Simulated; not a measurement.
**MgO (Fm-3m): Cs_Mg, q = +1**

How does the lattice of MgO (Fm-3m) respond to Cs_Mg at charge +1, and which states lie at the filling edge? The model is a cell of 54 host atoms with 1 Mg taken out and 1 Cs put in.

Main program and level: unnamed code; plane-wave PAW DFT, r2SCAN; relaxation and single points of a defect supercell at fixed charge in a uniform background.

## Step 1: The structure

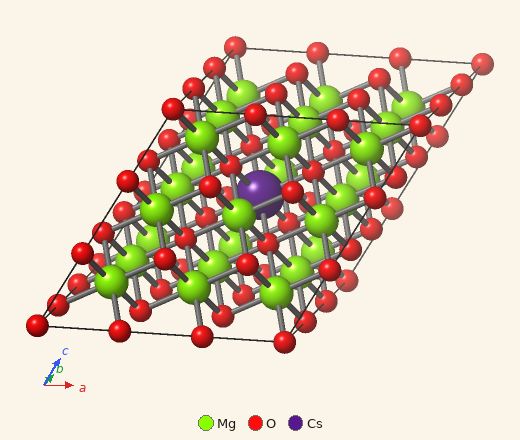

The cell as given, from a free direction (magnesium green, oxygen red, caesium purple). Bonds to atoms that aren't drawn are left out. Some periodic images of atoms are drawn too.

The cell holds 54 atoms: 26 Mg, 27 O and 1 Cs. Cell: a = 8.925 Å, b = 8.925 Å, c = 8.925 Å, α = 60.0°, β = 60.0°, γ = 60.0°. It derives from MgO (space group Fm-3m). Nearest the centre at fractional (0.667, 0.667, 0.333): Cs51 at 0.00 Å, O28 at 2.10 Å, O44 at 2.10 Å, O32 at 2.10 Å, O34 at 2.10 Å, O46 at 2.10 Å, O50 at 2.10 Å, Mg9 at 2.98 Å. The cell carries charge +1.

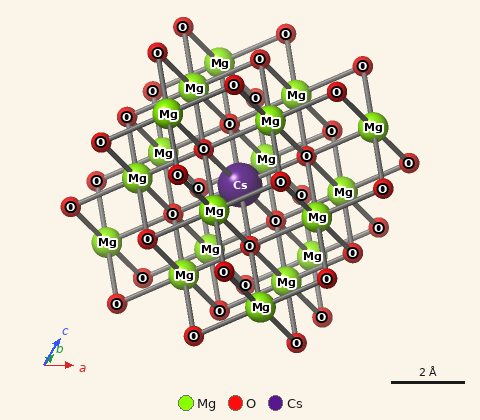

The atoms within 5 Å of the centre.

Coordinates:

```xyz
54
Lattice="0.0000 6.3112 6.3112 6.3112 0.0000 6.3112 6.3112 6.3112 0.0000" Properties=species:S:1:pos:R:3 pbc="T T T"
Mg    0.0000    0.0000    0.0000
O     2.1037    2.1037    2.1037
Mg    2.1037    2.1037    0.0000
O     4.2075    4.2075    2.1037
Mg    4.2075    4.2075    0.0000
O     6.3112    6.3112    2.1037
Mg    2.1037    0.0000    2.1037
O     4.2075    2.1037    4.2075
Mg    4.2075    2.1037    2.1037
O     6.3112    4.2075    4.2075
Mg    6.3112    4.2075    2.1037
O     8.4150    6.3112    4.2075
Mg    4.2075    0.0000    4.2075
O     6.3112    2.1037    6.3112
Mg    6.3112    2.1037    4.2075
O     8.4150    4.2075    6.3112
Mg    8.4150    4.2075    4.2075
O    10.5187    6.3112    6.3112
Mg    0.0000    2.1037    2.1037
O     2.1037    4.2075    4.2075
Mg    2.1037    4.2075    2.1037
O     4.2075    6.3112    4.2075
Mg    4.2075    6.3112    2.1037
O     6.3112    8.4150    4.2075
Mg    2.1037    2.1037    4.2075
O     4.2075    4.2075    6.3112
Mg    4.2075    4.2075    4.2075
O     6.3112    6.3112    6.3112
Mg    6.3112    6.3112    4.2075
O     8.4150    8.4150    6.3112
Mg    4.2075    2.1037    6.3112
O     6.3112    4.2075    8.4150
Mg    6.3112    4.2075    6.3112
O     8.4150    6.3112    8.4150
Mg    8.4150    6.3112    6.3112
O    10.5187    8.4150    8.4150
Mg    0.0000    4.2075    4.2075
O     2.1037    6.3112    6.3112
Mg    2.1037    6.3112    4.2075
O     4.2075    8.4150    6.3112
Mg    4.2075    8.4150    4.2075
O     6.3112   10.5187    6.3112
Mg    2.1037    4.2075    6.3112
O     4.2075    6.3112    8.4150
Mg    4.2075    6.3112    6.3112
O     6.3112    8.4150    8.4150
Mg    6.3112    8.4150    6.3112
O     8.4150   10.5187    8.4150
Mg    4.2075    4.2075    8.4150
O     6.3112    6.3112   10.5187
Cs    6.3112    6.3112    8.4150
O     8.4150    8.4150   10.5187
Mg    8.4150    8.4150    8.4150
O    10.5187   10.5187   10.5187
```

The host's dielectric constants go in as inputs: 3.24 for the electrons alone, 10.37 with the ions, from a response run on this crystal (DFPT, PBEsol) at that run's own cell.

The cell's shortest repeat is 8.9 Å.

The total moment is held at 2 μB.

## Step 2: Relaxing the atoms, r2SCAN

Each atom starts 0.05 Å or so off its site in a random direction: a symmetric start keeps its symmetry, and would miss off-centre moves and Jahn–Teller distortions. Forces are taken at one point at (¼, ¼, ¼). The cell holds 1 electron fewer than the neutral one, with a uniform background that keeps it neutral on the whole. The moment is locked at 2 μB to get this spin state; other moments, where tried, are runs of their own.

Input file qp1_M2.relax/input.yaml:

```yaml
crystal:
  lattice:
    - [0.0, 2.10374764, 2.10374764]
    - [2.10374764, 0.0, 2.10374764]
    - [2.10374764, 2.10374764, 0.0]
  atoms:
    - { symbol: Mg, position: [0.0, 0.0, 0.0] }
    - { symbol: O, position: [0.5, 0.5, 0.5] }
  supercell: [3, 3, 3]
  defects: [{ substitution: { at: 50, symbol: Cs } }]
total_charge: 1
basis:
  ecutwfc: 500
  xc_grid: 2
hamiltonian:
  xc: r2scan
  pseudopotentials: { kind: paw, paw: { folder: soft_1 } }
kpoints:
  mp_grid: { grid: [1, 1, 1], shift: [0.25, 0.25, 0.25] }
magnetization:
  spin_polarized: true
  initial_magnetization: 2
  spin_locking: { lock_magnetization: hard }
scf:
  occupations: { method: fixed }
  max_iter: 80
output:
  forces: true
  charged_corrections: { epsilon: 3.24, static_epsilon: 10.37 }
relax:
  f_tol: 0.02
  max_steps: 80
  random_displacement: { amplitude: 0.05, seed: 3719 }
checkpoint:
  write: "../qp1_M2.relax.run"
  compress: false
  write_wavefunctions: true
  write_every: 100000
```

Run with:

```
$ dft run input.yaml --threads 4 --pin off --max-ram 7536MiB --backend cpu --events-out ev --progress --plain --runs-dir out
```

Numbers of over 12 decimals in the logs are rounded to 6 here.

What it wrote:

```text
[... repeated set-up lines and file paths are left out, and long positions are rounded to six places ...]
Warning: This run holds its total moment fixed (magnetization.spin_locking.lock_magnetization: hard) and mixes its density by anderson or broyden (scf.mixing.algorithm, typed or taken by auto). [...]
Engine: dft, aarch64-unknown-linux-gnu
Pseudopotentials: kind: paw
Pseudopotential: Mg, paw, valence charge 10, recommended cutoff 500 eV (meta_gga), soft_1/Mg.paw
Pseudopotential: O, paw, valence charge 6, recommended cutoff 500 eV (meta_gga), soft_1/O.paw
Pseudopotential: Cs, paw, valence charge 9, recommended cutoff 500 eV (meta_gga), soft_1/Cs.paw
Functional definition: r2SCAN
  parameter k0 = 0.174
  parameter k1 = 0.065
  parameter a1 = 4.9479
  exchange = r2scan_x(k0 = k0, k1 = k1, a1 = a1)
  correlation = r2scan_c
Crystal: 54 atoms, lattice volume = 502.776 Å³
Basis set: ecut = 500 eV, 12675 PW (Γ), exchange–correlation on 144×144×144 points (8 copies of the dense FFT grid, shifted against one another)
Bands: 270, of which v1, the nominal top of the filled ones, is band 215 counted from 1 (214 counted from 0)
Symmetry: 1 space group operations
k-points: 1
Non-local potential: Mg, projectors of the file, l = 0: 3, l = 1: 2, l = 2: 1
Non-local potential: O, projectors of the file, l = 0: 2, l = 1: 2, l = 2: 1
Non-local potential: Cs, projectors of the file, l = 0: 3, l = 1: 2, l = 2: 2, l = 3: 2
PAW form: soft (Blöchl's): semilocal exchange-correlation on the pseudo side does not see the compensation charge
PAW frozen core: Mg, regenerated for the run's functional (the file was generated under x = pbe(κ = 0.804, μ = 0.219515), c = pbe(β = 0.066725))
PAW frozen core: O, regenerated for the run's functional (the file was generated under x = pbe(κ = 0.804, μ = 0.219515), c = pbe(β = 0.066725))
PAW frozen core: Cs, regenerated for the run's functional (the file was generated under x = pbe(κ = 0.804, μ = 0.219515), c = pbe(β = 0.066725))
PAW one-centre angular grid: Mg, 302 points (default); XC on 224 Gauss nodes
PAW one-centre angular grid: O, 302 points (default); XC on 160 Gauss nodes
PAW one-centre angular grid: Cs, 302 points (default); XC on 160 Gauss nodes
Initial density: superposition of atomic densities (chi_scale 0.1, normalization cell, long waves kept (reshape's long-wave potential 0.03 eV rms))
Starting moments: Σ|m| = 2 μB on 54 of 54 sites
Initial wavefunctions: pseudopotential atomic-orbital guess
Functional: x = r2scan, c = r2scan; τ floored in thin density (d = 2e-4 eV/Å³)
SCF iter   1: F=—  HF=-71193.841311 eV  |F-HF|=—  |Δ(HF+E_count)|=         —  Δρ=4.63e-2 (↑4.04e-2 ↓4.63e-2)  dr2=1.96e1  dr2_τ=5.66e-1  dr2_m=6.29e-1  M=2.000 μB ∫|m|=2.119 μB  β_m=1.20  ethr=3.10e-3  ⟨swp⟩=6.0  Hψ=1560  notcnv=0  defer=104
preconditioner: auto → Resta (q_TF=auto, 2.658 Å⁻¹)  ε∞=3.1  [insulator: Δε(μ)=0.325 eV  Ē_g=16.901 eV  n_scr=168 (ndim 8)  ℏωp=24.6 eV  f_vac=0.000  ε∞_Penn≈3.1]
spin=Collinear: Resta preconditioning applied to the charge; magnetization (m = ρ↑ − ρ↓) channel mixes plain (no charge-response kernel on spin).
SCF iter   2: F=—  HF=-71199.458233 eV  |F-HF|=—  |Δ(HF+E_count)|=    5.62e0  Δρ=2.98e-2 (↑2.98e-2 ↓2.86e-2)  dr2=1.00e1  dr2_τ=8.48e-2  dr2_m=8.45e-3  M=2.000 μB ∫|m|=2.228 μB  β_m=1.20  ethr=3.10e-3  ⟨swp⟩=2.5  Hψ=910  notcnv=0  defer=105  κ⁻¹=1.0e0(r=1)
SCF iter   3: F=—  HF=-71203.197671 eV  |F-HF|=—  |Δ(HF+E_count)|=    3.74e0  Δρ=1.28e-2 (↑1.11e-2 ↓1.28e-2)  dr2=1.80e0  dr2_τ=2.89e-2  dr2_m=2.30e-2  M=2.000 μB ∫|m|=2.227 μB  β_m=1.20  ethr=2.33e-3  ⟨swp⟩=2.0  Hψ=824  notcnv=0  defer=105  κ⁻¹=1.8e-1(r=2)
SCF iter   4: F=—  HF=-71204.577853 eV  |F-HF|=—  |Δ(HF+E_count)|=    1.38e0  Δρ=5.06e-3 (↑4.91e-3 ↓5.06e-3)  dr2=2.39e-1  dr2_τ=5.35e-3  dr2_m=3.62e-3  M=2.000 μB ∫|m|=2.223 μB  β_m=1.20  ethr=4.18e-4  ⟨swp⟩=2.0  Hψ=957  notcnv=0  defer=106  κ⁻¹=2.2e-2(r=3)
SCF iter   5: F=—  HF=-71204.718089 eV  |F-HF|=—  |Δ(HF+E_count)|=   1.40e-1  Δρ=2.63e-3 (↑2.62e-3 ↓2.63e-3)  dr2=5.61e-2  dr2_τ=1.34e-3  dr2_m=3.85e-3  M=2.000 μB ∫|m|=2.204 μB  β_m=1.20  ethr=5.56e-5  ⟨swp⟩=2.0  Hψ=665  notcnv=0  defer=106  κ⁻¹=7.0e-3(r=4)
SCF iter   6: F=—  HF=-71204.747805 eV  |F-HF|=—  |Δ(HF+E_count)|=   2.97e-2  Δρ=1.83e-3 (↑1.51e-3 ↓1.83e-3)  dr2=2.73e-2  dr2_τ=4.49e-4  dr2_m=7.74e-4  M=2.000 μB ∫|m|=2.206 μB  β_m=1.20  ethr=1.31e-5  ⟨swp⟩=2.0  Hψ=666  notcnv=0  defer=106  κ⁻¹=9.6e-4(r=5)
SCF iter   7: F=—  HF=-71204.757326 eV  |F-HF|=—  |Δ(HF+E_count)|=   9.52e-3  Δρ=7.66e-4 (↑7.66e-4 ↓7.31e-4)  dr2=4.47e-3  dr2_τ=1.42e-4  dr2_m=4.80e-4  M=2.000 μB ∫|m|=2.208 μB  β_m=1.20  ethr=6.35e-6  ⟨swp⟩=4.0  Hψ=1020  notcnv=0  defer=106  κ⁻¹=2.5e-4(r=6)
SCF iter   8: F=—  HF=-71204.761564 eV  |F-HF|=—  |Δ(HF+E_count)|=   4.24e-3  Δρ=3.13e-4 (↑2.80e-4 ↓3.13e-4)  dr2=7.21e-4  dr2_τ=2.43e-5  dr2_m=6.78e-5  M=2.000 μB ∫|m|=2.206 μB  β_m=1.20  ethr=1.04e-6  ⟨swp⟩=3.0  Hψ=1104  notcnv=0  defer=106  κ⁻¹=6.2e-5(r=7)
SCF iter   9: F=—  HF=-71204.762622 eV  |F-HF|=—  |Δ(HF+E_count)|=   1.06e-3  Δρ=1.76e-4 (↑1.57e-4 ↓1.76e-4)  dr2=2.03e-4  dr2_τ=7.77e-6  dr2_m=8.85e-6  M=2.000 μB ∫|m|=2.207 μB  β_m=1.20  ethr=1.68e-7  ⟨swp⟩=2.0  Hψ=664  notcnv=0  defer=106  κ⁻¹=1.8e-5(r=8)
SCF iter  10: F=—  HF=-71204.763104 eV  |F-HF|=—  |Δ(HF+E_count)|=   4.83e-4  Δρ=8.35e-5 (↑8.14e-5 ↓8.35e-5)  dr2=4.60e-5  dr2_τ=2.02e-6  dr2_m=6.63e-7  M=2.000 μB ∫|m|=2.207 μB  β_m=1.20  ethr=4.72e-8  ⟨swp⟩=2.0  Hψ=870  notcnv=0  defer=106  κ⁻¹=5.3e-6(r=8)
SCF iter  11: F=—  HF=-71204.763231 eV  |F-HF|=—  |Δ(HF+E_count)|=   1.26e-4  Δρ=3.49e-5 (↑3.29e-5 ↓3.49e-5)  dr2=9.81e-6  dr2_τ=3.12e-7  dr2_m=1.58e-7  M=2.000 μB ∫|m|=2.207 μB  β_m=1.20  ethr=2.33e-9  ⟨swp⟩=2.0  Hψ=1640  notcnv=0  κ⁻¹=5.4e-6(r=8)
SCF iter  12: F=-71204.763246 eV  HF=-71204.763244 eV  |F-HF|=1.55e-6  |Δ(HF+E_count)|=   1.34e-5  Δρ=1.31e-5 (↑1.31e-5 ↓1.25e-5)  dr2=1.57e-6  dr2_τ=2.70e-8  dr2_m=3.62e-8  M=2.000 μB ∫|m|=2.207 μB  ethr=2.28e-9  ⟨swp⟩=1.5  Hψ=1422  notcnv=0
SCF 1 converged in 12 iterations: F = -71204.763246 eV  dr2 = 1.57e-6
  greatest PAW one-centre occupation: 1.000 electrons in one spin orbital (limit 2), on the Mg atom at site 10 (counted from 0), in its partial waves of l = 0
relax step   1: F+E_penalty+E_count = -71204.76324580 eV  Δ(F+E_penalty+E_count) = +0.000e0 eV  max|allowed force component| = 6.980e0 eV/Å  Δτ_max = 0.0000 Å  (12 SCF iters, dr2 threshold 1.00e-5 eV, accepted)
[... the SCF cycles and remarks between the steps are left out from here to the last step ...]
[...]
SCF iter   2: F=—  HF=-71210.007012 eV  |F-HF|=—  |Δ(HF+E_count)|=   2.36e-5  Δρ=7.87e-5 (↑7.65e-5 ↓7.87e-5)  dr2=9.30e-5  dr2_τ=1.25e-6  dr2_m=3.97e-7  M=2.000 μB ∫|m|=2.260 μB  β_m=1.20  ethr=4.50e-8  ⟨swp⟩=2.0  Hψ=798  notcnv=0  defer=98  κ⁻¹=1.0e0(r=1)
SCF iter   3: F=—  HF=-71210.007584 eV  |F-HF|=—  |Δ(HF+E_count)|=   5.72e-4  Δρ=5.33e-5 (↑4.85e-5 ↓5.33e-5)  dr2=2.56e-5  dr2_τ=7.83e-7  dr2_m=1.53e-6  M=2.000 μB ∫|m|=2.260 μB  β_m=1.20  ethr=2.16e-8  ⟨swp⟩=2.0  Hψ=609  notcnv=0  defer=98  κ⁻¹=1.4e-1(r=2)
SCF iter   4: F=—  HF=-71210.007591 eV  |F-HF|=—  |Δ(HF+E_count)|=   6.52e-6  Δρ=3.48e-5 (↑3.16e-5 ↓3.48e-5)  dr2=1.25e-5  dr2_τ=2.52e-7  dr2_m=1.73e-7  M=2.000 μB ∫|m|=2.260 μB  β_m=1.20  ethr=5.95e-9  ⟨swp⟩=2.0  Hψ=664  notcnv=0  defer=98  κ⁻¹=1.1e-2(r=3)
SCF iter   5: F=—  HF=-71210.007593 eV  |F-HF|=—  |Δ(HF+E_count)|=   2.74e-6  Δρ=2.21e-5 (↑1.33e-5 ↓2.21e-5)  dr2=3.51e-6  dr2_τ=1.14e-7  dr2_m=5.21e-7  M=2.000 μB ∫|m|=2.260 μB  β_m=1.20  ethr=2.90e-9  ⟨swp⟩=2.0  Hψ=862  notcnv=0  defer=98  κ⁻¹=2.4e-3(r=4)
SCF iter   6: F=—  HF=-71210.007594 eV  |F-HF|=—  |Δ(HF+E_count)|=   9.06e-7  Δρ=5.62e-6 (↑5.01e-6 ↓5.62e-6)  dr2=3.46e-7  dr2_τ=6.14e-9  dr2_m=1.16e-8  M=2.000 μB ∫|m|=2.260 μB  β_m=1.20  ethr=8.16e-10  ⟨swp⟩=2.0  Hψ=862  notcnv=0  defer=98  κ⁻¹=7.7e-4(r=5)
SCF iter   7: F=—  HF=-71210.007594 eV  |F-HF|=—  |Δ(HF+E_count)|=   1.35e-7  Δρ=3.46e-6 (↑3.22e-6 ↓3.46e-6)  dr2=1.07e-7  dr2_τ=2.39e-9  dr2_m=6.58e-9  M=2.000 μB ∫|m|=2.260 μB  β_m=1.20  ethr=2.33e-11  ⟨swp⟩=3.5  Hψ=1493  notcnv=0  κ⁻¹=2.5e-4(r=6)
SCF iter   8: F=-71210.007594 eV  HF=-71210.007594 eV  |F-HF|=8.69e-9  |Δ(HF+E_count)|=   3.55e-8  Δρ=2.14e-6 (↑1.78e-6 ↓2.14e-6)  dr2=3.79e-8  dr2_τ=7.36e-10  dr2_m=8.78e-10  M=2.000 μB ∫|m|=2.260 μB  ethr=2.33e-11  ⟨swp⟩=3.0  Hψ=1200  notcnv=0
SCF 10 converged in 8 iterations: F = -71210.007594 eV  dr2 = 3.79e-8
relax step  10: F+E_penalty+E_count = -71210.00759449 eV  Δ(F+E_penalty+E_count) = -1.910e-4 eV  max|allowed force component| = 9.852e-3 eV/Å  Δτ_max = 0.0021 Å  (8 SCF iters, accepted)
NSCF: frozen V_eff on 1 k-points
the band table was solved once a step of the walk had ended and its energy, with any forces and stress, was formed, with the checks that follow a solve (2250 applications of the Hamiltonian). They found nothing against the state; [...]
iter 1 solved again at ethr=8.83e-12 eV; its pass at ethr=3.10e-3 eV (dr2=3.80e-8 eV) is discarded
SCF iter   1: F=—  HF=-71210.007594 eV  |F-HF|=—  |Δ(HF+E_count)|=         —  Δρ=2.13e-6 (↑1.78e-6 ↓2.13e-6)  dr2=3.79e-8  dr2_τ=7.37e-10  dr2_m=8.78e-10  M=2.000 μB ∫|m|=2.260 μB  β_m=1.20  ethr=8.83e-12  ⟨swp⟩=1.0  Hψ=1502  notcnv=0
SCF iter   2: F=-71210.007594 eV  HF=-71210.007594 eV  |F-HF|=7.26e-9  |Δ(HF+E_count)|=   6.21e-9  Δρ=1.39e-6 (↑1.39e-6 ↓1.39e-6)  dr2=2.01e-8  dr2_τ=3.59e-10  dr2_m=2.94e-11  M=2.000 μB ∫|m|=2.260 μB  ethr=8.81e-12  ⟨swp⟩=2.5  Hψ=1090  notcnv=0
SCF 11 converged in 2 iterations: F = -71210.007594 eV  dr2 = 2.01e-8
NSCF: frozen V_eff on 1 k-points
the band table was solved once a step of the walk had ended and its energy, with any forces and stress, was formed, with the checks that follow a solve (1590 applications of the Hamiltonian). They found nothing against the state; [...]
SCF converged after 2 iterations
Stability not checked: this state was not tested for a lower state beside it, because the mixer in use, unlike msr1, does not test its closes by its own steps (another_mixer; see scf.mixing.algorithm and scf.lower_state_search)
Magnetization: 2.0000 μB (216.0000 up, 214.0000 down)
Absolute magnetization: 2.2506 μB (∫|ρ↑−ρ↓|, with the PAW one-centre terms)
Spin contamination: 0.0089 ħ² per cell (⟨S²⟩ above its minimum at these occupations)
Per-site moments (μB) at R_I (Å): [(0.00466731, 0.808111), (0.00887322, 0.847354), (-8.579213863438954e-5, 0.864922), [... 51 left out ...]
Free energy (F): -71210.007594 eV
Harris-Foulkes:  -71210.007594 eV  (|F-HF|=7.26e-9)
Internal energy: -71210.007594 eV  (E = F + TS)
E sigma→0 (E₀):  -71210.007594 eV
Fermi energy:    9.092299 (↑ 8.868897, ↓ 9.092299) eV
--- Per-component energies (eV) ---
  E_band       = -7920.998076
  E_kinetic    = 6692.210729
  E_local      = -44602.044201  (includes V_loc(G=0)·N_el)
  E_nonlocal   = 6489.639223
  E_hartree    = 14964.544469
  E_xc         = -2807.059610
  E_vxc        = -3951.097093  (∫ρ·V_xc dr)
  E_paw        = -17449.537926  (= ΣΔE_a)
  E_vpaw       = -2727.723595  (= ΣTr[D̂ρ^β])
  E_aug_tail   = 0.007302  (compensation charges beyond the density's cutoff)
  E_vtau       = 248.920240  (kinetic-family band-sum trace: ∫τ·v_τ [+ j·A + Jᵃ·Aᵃ] dr)
  E_ewald      = -34496.273641
  E_core_change = -1.493940  (= ΣΔE_core)
  E_smearing   = -0.000000  (= −TS)
  E_closure    = 0.000000  (closes the sum)
  E_deformation_potential = 19.095572  (in the stress; not in F)
  Σ components = -71210.007594   (vs F -71210.007594, Δ=0.00e0)
--- Forces (eV/Å), atoms counted from 1 ---
  atom   1  Mg    -0.00154185    -0.00017512     0.00032645
  atom   2  O      0.00241961     0.00147998     0.00041381
  [... 25 atoms left out ...]
  atom  28  O      0.00088688    -0.00015330    -0.00052961
  [... 3 atoms left out ...]
  atom  32  O      0.00153434     0.00989239     0.00076439
  [... 1 atom left out ...]
  atom  34  O     -0.00161712     0.00442759     0.00322706
  atom  35  Mg    -0.00084630     0.00108898     0.00060317
  [... 8 atoms left out ...]
  atom  44  O      0.00465462     0.00052120    -0.00143896
  [... 1 atom left out ...]
  atom  46  O      0.00305078    -0.00386892    -0.00004702
  atom  47  Mg     0.00093442    -0.00053752     0.00143696
  [... 2 atoms left out ...]
  atom  50  O      0.00281870     0.00211874     0.00251900
  atom  51  Cs    -0.00745733    -0.00737716    -0.00332917
  [... 1 atom left out ...]
  atom  53  Mg    -0.00298659    -0.00343905    -0.00106278
  [... 1 atom left out ...]
  max |Σ_I F_I| component: 2.18e-2 eV/Å
--- Charged-cell corrections in eV (Makov–Payne, q = +1.000 e, ε = 10.370) ---
  F (periodic)     = -71210.007594  (uncorrected; the corrections below are reported, never added to it)
  E_corr1          = +0.252188  (monopole, q²α_M/2εL)
  F Makov-Payne    = -71209.755406  (F + E_corr1; no measured alignment; for a localised charge, not one spread in a band: unchecked)
  no potential alignment in this run, which stands beside a crystal: run the host's input off dft write-host-input, and read the two finished runs by dft place-levels (neither reads a slab, a wire or a sheet, whose cell leaves a vacuum)
--- Band table (eV) ---
  k-point 0 ↑: bands = ["-66.8942", "-66.8882", "-66.8519", "-66.8490", [... 262 left out ...] "21.7672", "21.8885", "22.0122", "22.0830"]
  k-point 0 ↓: bands = ["-66.8951", "-66.8891", "-66.8526", "-66.8497", [... 262 left out ...] "21.8285", "21.9464", "22.0539", "22.1210"]
--- Relaxed structure (10 steps of the walk, 9 accepted, 0 SCFs on fresh bases) ---
  F+E_penalty+E_count = -71210.00759449 eV   max|allowed force component| = 9.852e-3 eV/Å
  atoms:
    - { symbol: Mg, position: [0.004871, 0.003539, -0.005052] }
    - { symbol: O, position: [0.163850, 0.169247, 0.164941] }
    [... 25 atoms left out ...]
    - { symbol: O, position: [0.486849, 0.481674, 0.518185] }
    [... 3 atoms left out ...]
    - { symbol: O, position: [0.477260, 0.859970, 0.142810] }
    [... 1 atom left out ...]
    - { symbol: O, position: [0.481384, 0.850430, 0.513393] }
    - { symbol: Mg, position: [0.325617, 0.665931, 0.674466] }
    [... 8 atoms left out ...]
    - { symbol: O, position: [0.852714, 0.481669, 0.152375] }
    [... 1 atom left out ...]
    - { symbol: O, position: [0.857563, 0.471353, 0.522940] }
    - { symbol: Mg, position: [0.671857, 0.323966, 0.674194] }
    [... 2 atoms left out ...]
    - { symbol: O, position: [0.847837, 0.850205, 0.147154] }
    - { symbol: Cs, position: [0.667380, 0.666066, 0.333138] }
    [... 1 atom left out ...]
    - { symbol: Mg, position: [0.671310, 0.661070, 0.673720] }
    [... 1 atom left out ...]
```

Elapsed: 4.7 min, on 4 threads of Arm Neoverse V2, shared host; peak memory 2.4 GiB; 19 min of CPU time.

(Continued in part 2 of 2.)

[Logs are printed without paths, hosts, clocks, repeated set-up lines and the standing remarks that a program may print on its own settings, such as how far it seeks lower states.]

[Hosts, paths, dates, database ids (printed as entryN), source tags and the programs' standing remarks are cut or masked in the printed files.]

[A defect's name tells the site on which it was built; relaxed atoms can leave that site.]

[For some hosts the program warned that the k-mesh of the response run may be too coarse for force constants and the static dielectric constant; such warnings are not shown here.]
